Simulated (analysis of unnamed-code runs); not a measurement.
# Levels of Fe_Bi in a monolayer of Bi₂Te₃

Fe on a Bi site (Fe_Bi) in a single layer of Bi₂Te₃, cut from the R3̄m crystal, in a cell of 45 atoms before the defect (PBEsol). Dots mark filled levels, one electron each.

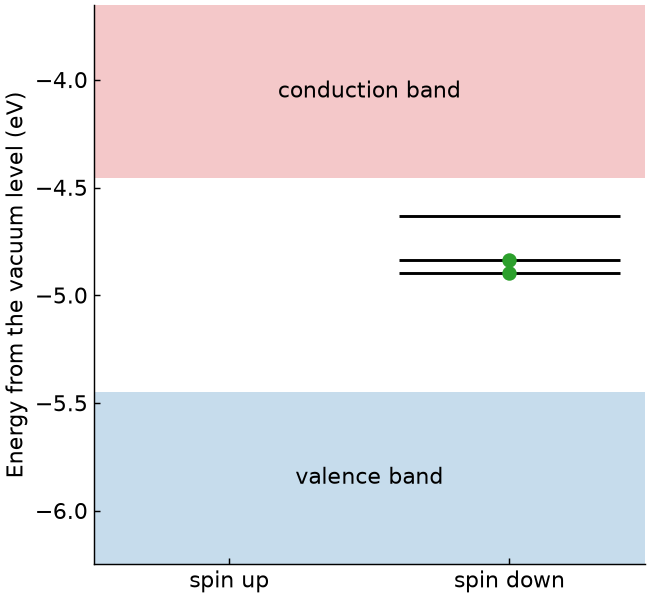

The host's gap runs from 5.45 to 4.45 eV below the vacuum, so it is 0.99 eV wide. Gaps by PBEsol fall short of measured ones as a rule, and spin–orbit coupling, left out here, shifts the band edges too. More than 0.15 eV from its edges the defect has two filled levels, 0.55 eV (spin down) and 0.61 eV (spin down) above the valence edge, and one empty one, 0.81 eV (spin down) above the valence edge. With a total moment of 1 μB the two spins have different levels. The neutral defect costs 1.63 eV under Bi-rich and 1.16 eV under Te-rich conditions, with Fe taken from the pure element. A state with 3 μB lies only 0.10 eV higher, so which of them is lowest can hang on the functional. One more level (one filled) lies closer to the band edges and is left out, since in such a cell it can't be told from the host's. The layer was cut from the bulk crystal; whether it can stand alone isn't tested. These are one-particle levels of the neutral defect at the zone centre; they show where charge could go, not at which Fermi level the charge changes.

Unless a measurement is named, the values are calculated.

Measured cost of this study's runs, whether or not they are used above (cutoff 420 eV), all on 1 × NVIDIA GB200 (shared by up to 2 runs) with 32 threads of Arm Neoverse V2, shared host:

| run | level | formula | atoms | k-mesh | runs | wall time |
| --- | --- | --- | --- | --- | --- | --- |
| cell relaxation | PBEsol | Bi2Te3 | 5 | 9×9×1 | 1 | 6.1 s |
| SCF | PBEsol | Bi2Te3 | 45 | 2×2×1 | 1 | 2.1 s |
| relaxation of atoms | PBEsol | Bi2Te3 | 45 | 2×2×1 | 1 | 6.1 s |
| SCF and bands | PBEsol | Bi2Te3 | 5 | 6×6×1 | 1 | 2.8 s |
| relaxation of atoms | PBEsol, spin-polarised | FeBi17Te27 | 45 | 2×2×1 | 3 | 38 to 86 s each |
| SCF | PBEsol, spin-polarised | FeBi17Te27 | 45 | 2×2×1 | 3 | 34 to 39 s each |
